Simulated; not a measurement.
Single-point calculation, with input and output: Sr₂CuSO₂

The run: single-point calculation of Sr₂CuSO₂ (P4/mmm, 6 atoms in the cell). Method and program: DFT, PBE, plane waves, PAW, Ueff = 3 eV on Cu d, no spin polarisation.

The structure derives from a Materials Project entry. Figures and captions count atoms from 1; the log counts them from 0 in places.

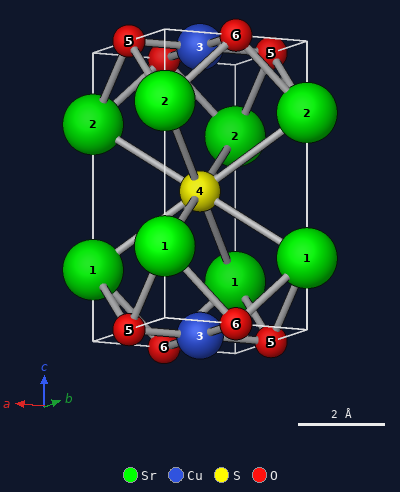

*The input geometry (ball-and-stick view of the cell of the calculation, seen at an oblique angle; atoms are numbered from 1 in the order of the input).*

## The input
```yaml
crystal:
  lattice:
    - [3.7456858952, 0.0, 0.0]
    - [0.0, 3.7456858952, 0.0]
    - [0.0, 0.0, 6.8863398065]
  atoms:
    - { symbol: Sr, position: [0.0, 0.0, 0.248126592] }
    - { symbol: Sr, position: [0.0, 0.0, 0.751873408] }
    - { symbol: Cu, position: [0.5, 0.5, 0.0] }
    - { symbol: S, position: [0.5, 0.5, 0.5] }
    - { symbol: O, position: [0.0, 0.5, 0.0] }
    - { symbol: O, position: [0.5, 0.0, 0.0] }
basis:
  ecutwfc: 420
kpoints:
  mp_grid: { grid: [12, 12, 8] }
hamiltonian:
  xc: pbe
  hubbard: { sites: [{ species: Cu, l: d, u_eff: 3.0 }], double_counting: amf }
scf:
  occupations: { method: gaussian, width: 0.15 }
  convergence: { dr2_threshold: 1.0e-05 }
output:
  forces: true
  eigenvalues: true
  stress: true
```

Hardware: 1 thread of Arm Neoverse N1, 16 GiB of memory available, shared host.

Launched with:
```bash
dft run input.yaml --threads 1 --pin off --max-ram 2560MiB --backend cpu --events-out ev --progress --plain --runs-dir out
```

## The program's output
```
Warning: scf.convergence.dr2_threshold = 1e-5 eV is looser than this run's default, which is 1e-7 eV or tighter. The error in the forces grows as the threshold's square root, so leave the key out unless less accurate forces are enough
Warning: output.stress: scf.convergence.dr2_threshold = 1e-5 eV is looser than the 6e-10 eV advised for a printed stress (1e-10 eV for each atom of the cell: 6). What an SCF threshold leaves in a stress goes as its square root, and in the free energy as the threshold itself, and one threshold admits the most on a small cell: of the crystals measured, under no hybrid functional and no lock of the moments, on runs that ended without the residual-converged pass, on stresses that held no estimate of that error, the worst erred by over 100 MPa in a component at 1e-7 eV an atom and by under 5 at 1e-10. Set scf.convergence.dr2_threshold to 6e-10 eV or tighter. The threshold is an SCF's pass mark: one that does not reach it within its budget of iterations ends unconverged, or closes short of it on a stop that the run arms, and scf.convergence.dr2_threshold's page says what that costs each kind of run
Sr: projections on atomic orbitals take those of the free atom [Ar 3d10] 4s2 4p6 5s2, of charge +0.00 (hamiltonian.pseudopotentials.projection_atoms); the dataset's partial waves leave at most 2.8e-6 of an orbital's norm unspanned inside its sphere
Cu: projections on atomic orbitals take those of the free atom [Ne] 3s2 3p6 3d10 4s1, of charge +0.00 (hamiltonian.pseudopotentials.projection_atoms); the dataset's partial waves leave at most 2.0e-6 of an orbital's norm unspanned inside its sphere
S: projections on atomic orbitals take those of the free atom [Ne] 3s2 3p4, of charge +0.00 (hamiltonian.pseudopotentials.projection_atoms); the dataset's partial waves leave at most 1.6e-7 of an orbital's norm unspanned inside its sphere
O: projections on atomic orbitals take those of the free atom [He] 2s2 2p4, of charge +0.00 (hamiltonian.pseudopotentials.projection_atoms); the dataset's partial waves leave at most 1.9e-8 of an orbital's norm unspanned inside its sphere
Engine: dft, aarch64-unknown-linux-gnu
Pseudopotentials: kind: paw
Pseudopotential: Sr, paw, valence charge 10, recommended cutoff 420 eV (normal), Sr.paw
Pseudopotential: Cu, paw, valence charge 19, recommended cutoff 420 eV (normal), Cu.paw
Pseudopotential: S, paw, valence charge 6, recommended cutoff 420 eV (normal), S.paw
Pseudopotential: O, paw, valence charge 6, recommended cutoff 420 eV (normal), O.paw
Functional definition: PBE
  parameter kappa = 0.804
  parameter beta = 0.06672455060314922
  exchange = pbe_x(kappa = kappa, mu = beta*pi^2/3)
  correlation = pbe_c(beta = beta)
Crystal: 6 atoms, lattice volume = 96.616 Å³
Basis set: ecut = 420 eV, 1863 PW (Γ), exchange–correlation on 54×54×96 points (8 copies of the dense FFT grid, shifted against one another)
Bands: 35, of which v1, the nominal top of the filled ones, is band 29 counted from 1 (28 counted from 0)
Symmetry: 16 space group operations
Space group: P4/mmm (ITA 123), of the structure as read, at distance tolerance 4.6e-5 Å
k-points: 140 of 1152
Non-local potential: Sr, projectors of the file, l = 0: 3, l = 1: 2, l = 2: 2
Non-local potential: Cu, projectors of the file, l = 0: 3, l = 1: 2, l = 2: 3, l = 3: 1
Non-local potential: S, projectors of the file, l = 0: 2, l = 1: 2, l = 2: 2
Non-local potential: O, projectors of the file, l = 0: 2, l = 1: 2, l = 2: 1
PAW form: soft (Blöchl's): semilocal exchange-correlation on the pseudo side does not see the compensation charge
PAW one-centre angular grid: Sr, 110 points (default); XC on 64 Gauss nodes
PAW one-centre angular grid: Cu, 590 points (default); XC on 64 Gauss nodes
PAW one-centre angular grid: S, 110 points (default); XC on 64 Gauss nodes
PAW one-centre angular grid: O, 110 points (default); XC on 64 Gauss nodes
Initial density: superposition of atomic densities (chi_scale 0.1, normalization cell, long waves of neutral atoms under a Hubbard term (reshape's long-wave potential 0.24 eV rms, cloud 3.00 Å wide))
Initial wavefunctions: pseudopotential atomic-orbital guess
Functional: x = pbe(κ = 0.804, μ = 0.2195149727645171), c = pbe(β = 0.06672455060314922)
SCF iter   1: F=—  HF=-15764.471553 eV  |F-HF|=—  |Δ(HF+E_count)|=         —  Δρ=4.08e-1  dr2=1.94e2  ethr=3.10e-3  ⟨swp⟩=9.0  Hψ=26319  notcnv=0
preconditioner: auto → Kerker (q_TF=auto, 2.499 Å⁻¹)  [metal: Δε(μ)=0.000 eV  Ē_g=11.688 eV  σ=0.150 eV  W_gap=0.00  n_scr=28 (ndim 8)  ℏωp=25.3 eV  f_vac=0.000  D(μ)=6.21/eV (n_scr^D=58)]
SCF iter   2: F=—  HF=-15785.027798 eV  |F-HF|=—  |Δ(HF+E_count)|=    2.06e1  Δρ=3.49e-1  dr2=5.98e1  ethr=3.10e-3  ⟨swp⟩=5.1  Hψ=15276  notcnv=0  defer=76
SCF iter   3: F=—  HF=-15757.773255 eV  |F-HF|=—  |Δ(HF+E_count)|=    2.73e1  Δρ=1.21e-1  dr2=7.75e0  ethr=3.10e-3  ⟨swp⟩=4.1  Hψ=17494  notcnv=0  defer=208
SCF iter   4: F=—  HF=-15756.531205 eV  |F-HF|=—  |Δ(HF+E_count)|=    1.24e0  Δρ=2.07e-2  dr2=7.15e-1  ethr=3.10e-3  ⟨swp⟩=2.8  Hψ=10910  notcnv=0  defer=217
SCF iter   5: F=—  HF=-15756.512228 eV  |F-HF|=—  |Δ(HF+E_count)|=   1.90e-2  Δρ=2.02e-2  dr2=4.65e-1  ethr=1.26e-3  ⟨swp⟩=2.2  Hψ=8859  notcnv=0  defer=219
SCF iter   6: F=—  HF=-15756.437960 eV  |F-HF|=—  |Δ(HF+E_count)|=   7.43e-2  Δρ=6.21e-3  dr2=1.47e-1  ethr=8.16e-4  ⟨swp⟩=2.1  Hψ=7165  notcnv=0  defer=219
SCF iter   7: F=—  HF=-15756.433735 eV  |F-HF|=—  |Δ(HF+E_count)|=   4.22e-3  Δρ=1.20e-2  dr2=1.65e-1  ethr=2.58e-4  ⟨swp⟩=1.6  Hψ=6314  notcnv=0  defer=216
SCF iter   8: F=—  HF=-15756.415570 eV  |F-HF|=—  |Δ(HF+E_count)|=   1.82e-2  Δρ=8.37e-3  dr2=7.91e-2  ethr=2.58e-4  ⟨swp⟩=1.0  Hψ=4685  notcnv=0  defer=217
SCF iter   9: F=—  HF=-15756.401281 eV  |F-HF|=—  |Δ(HF+E_count)|=   1.43e-2  Δρ=2.52e-3  dr2=1.51e-2  ethr=1.39e-4  ⟨swp⟩=1.9  Hψ=6145  notcnv=0  defer=214
SCF iter  10: F=—  HF=-15756.398323 eV  |F-HF|=—  |Δ(HF+E_count)|=   2.96e-3  Δρ=2.02e-3  dr2=2.38e-3  ethr=2.66e-5  ⟨swp⟩=2.1  Hψ=7171  notcnv=0  defer=214
SCF iter  11: F=—  HF=-15756.397933 eV  |F-HF|=—  |Δ(HF+E_count)|=   3.90e-4  Δρ=1.44e-4  dr2=1.98e-5  ethr=4.17e-6  ⟨swp⟩=2.1  Hψ=7648  notcnv=0  defer=209
SCF iter  12: F=-15756.397939 eV  HF=-15756.397940 eV  |F-HF|=6.17e-7  |Δ(HF+E_count)|=   6.25e-6  Δρ=4.48e-5  dr2=2.33e-6  ethr=1.75e-8  ⟨swp⟩=14.4  Hψ=29226  notcnv=0
SCF 1 converged in 12 iterations: F = -15756.397939 eV  dr2 = 2.33e-6
  greatest PAW one-centre occupation: 1.000 electrons in one spin orbital (limit 2), on the Cu atom at site 2 (counted from 0), in its partial waves of l = 0
```

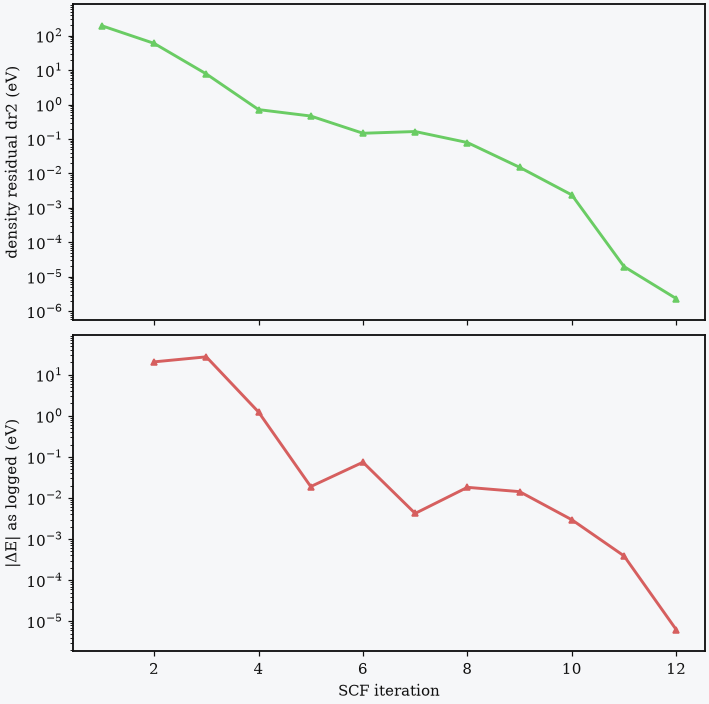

*Convergence of the self-consistent field: density residual dr2 and size of the energy change against the SCF iteration.*

The residual falls almost steadily, with no more than small rises.

```
SCF converged after 12 iterations
Free energy (F): -15756.397939 eV
Harris-Foulkes:  -15756.397940 eV  (|F-HF|=6.17e-7)
Internal energy: -15756.392191 eV  (E = F + TS)
E sigma→0 (E₀):  -15756.395065 eV
Entropy (-TS):   -0.005748 eV (-0.958 meV/atom)
Fermi energy:    10.325623 eV
--- Per-component energies (eV) ---
  E_band       = -578.890998
  E_kinetic    = 1256.039436
  E_local      = -9349.014279  (includes V_loc(G=0)·N_el)
  E_nonlocal   = 916.777551
  E_hartree    = 3960.770733
  E_xc         = -686.379931
  E_vxc        = -722.874900  (∫ρ·V_xc dr)
  E_hubbard    = -0.149611  (on-site DFT+U / exact-exchange correction)
  E_vhub       = -0.299234  (the Hubbard potential's part of the band-sum identity)
  E_paw        = -7964.491184  (= ΣΔE_a)
  E_vpaw       = -601.042972  (= ΣTr[D̂ρ^β])
  E_aug_tail   = 0.005031  (compensation charges beyond the density's cutoff)
  E_ewald      = -3889.949936
  E_smearing   = -0.005748  (= −TS)
  E_closure    = -0.000000  (closes the sum)
  Σ components = -15756.397939   (vs F -15756.397939, Δ=0.00e0)
DFT+U double counting: amf (around mean field; hamiltonian.hubbard.double_counting)
--- Forces (eV/Å), atoms counted from 1 ---
  atom   1  Sr     0.00000000     0.00000000     0.44003781
  atom   2  Sr     0.00000000     0.00000000    -0.44003781
  atom   3  Cu     0.00000000     0.00000000     0.00000000
  atom   4  S      0.00000000     0.00000000     0.00000000
  atom   5  O      0.00000000    -0.00000000     0.00000000
  atom   6  O      0.00000000     0.00000000     0.00000000
  max |Σ_I F_I| component: 2.04e-28 eV/Å
--- Stress (GPa, compression-positive) ---
       12.553784       0.000000       0.000000
        0.000000      12.553784       0.000000
        0.000000       0.000000       3.103765
  P = ⅓ Tr σ = 9.4038 GPa (94.038 kbar)
--- Band table (eV; the first three rows and the last of 140) ---
  k-point 0: bands = ["-102.8857", "-60.4084", "-60.4084", "-59.9609", "-23.9162", "-23.8293", "-9.4178", "-7.4425", "-5.8911", "-5.8911", "-5.7439", "-5.7439", "-5.6760", "-5.6299", "-1.1835", "4.9731", "4.9731", "5.3194", "6.6885", "6.9317", "6.9697", "6.9697", "7.1588", "8.0034", "8.0034", "8.4343", "8.4651", "9.4629", "9.4629", "11.8574", "13.0849", "13.6879", "15.6930", "16.3047", "16.9739"]
  k-point 1: bands = ["-102.8857", "-60.4084", "-60.4084", "-59.9609", "-23.9130", "-23.8325", "-9.4114", "-7.4425", "-5.8864", "-5.8864", "-5.8354", "-5.7488", "-5.7488", "-5.4744", "-1.1917", "4.9752", "4.9752", "5.3746", "6.6885", "6.9287", "6.9696", "6.9696", "7.0941", "8.0130", "8.0130", "8.4270", "8.4344", "9.4466", "9.4466", "12.0005", "13.1565", "13.7937", "15.5414", "16.0587", "16.9612"]
  k-point 2: bands = ["-102.8857", "-60.4084", "-60.4084", "-59.9609", "-23.9042", "-23.8416", "-9.3957", "-7.4425", "-5.9923", "-5.8735", "-5.8735", "-5.7625", "-5.7625", "-5.3268", "-1.2115", "4.9804", "4.9804", "5.5307", "6.6885", "6.9084", "6.9215", "6.9692", "6.9692", "8.0374", "8.0374", "8.3517", "8.4346", "9.4064", "9.4064", "12.3933", "13.3646", "14.0711", "15.1601", "15.4750", "16.8167"]
  k-point 139: bands = ["-102.8858", "-60.4085", "-60.4085", "-59.9608", "-23.8138", "-23.8038", "-8.4393", "-8.4393", "-6.2156", "-6.2156", "-6.1070", "-5.9065", "-5.3929", "-5.3929", "-0.7868", "2.3956", "4.1618", "4.3529", "5.4844", "5.4844", "6.7558", "7.4768", "7.4768", "8.6849", "8.8843", "8.9351", "8.9351", "8.9947", "12.0456", "12.6648", "14.0257", "15.6939", "15.6939", "16.8893", "18.0024"]
Occupation matrices written to [file]
```

## Results in brief

```csv
quantity,value
outcome,converged
space group (tolerance 0.01 Å),P4/mmm (123)
electrons treated,57
free energy,−15756.3979 eV
Fermi energy,10.326 eV
gap on the k-point mesh,none (metallic)
pressure,9.40 GPa
largest force (length of the vector),0.440 eV/Å
wall time,88 s
peak memory,0.86 GiB
```

Settings chosen away from the usual ones: hamiltonian.hubbard set to {"sites": [{"species": "Cu", "l": "d", "u_eff": 3.0}], "double_counting": "amf"}; scf.convergence.dr2_threshold set to 1e-05. These settings are looser than, or depart from, a standard set-up, so the numbers are not reference values for this system. The program warns: the SCF threshold is loose for the printed forces; the SCF threshold is looser than advised for the printed stress. The run has no spin polarisation, so a magnetic state may lie lower.
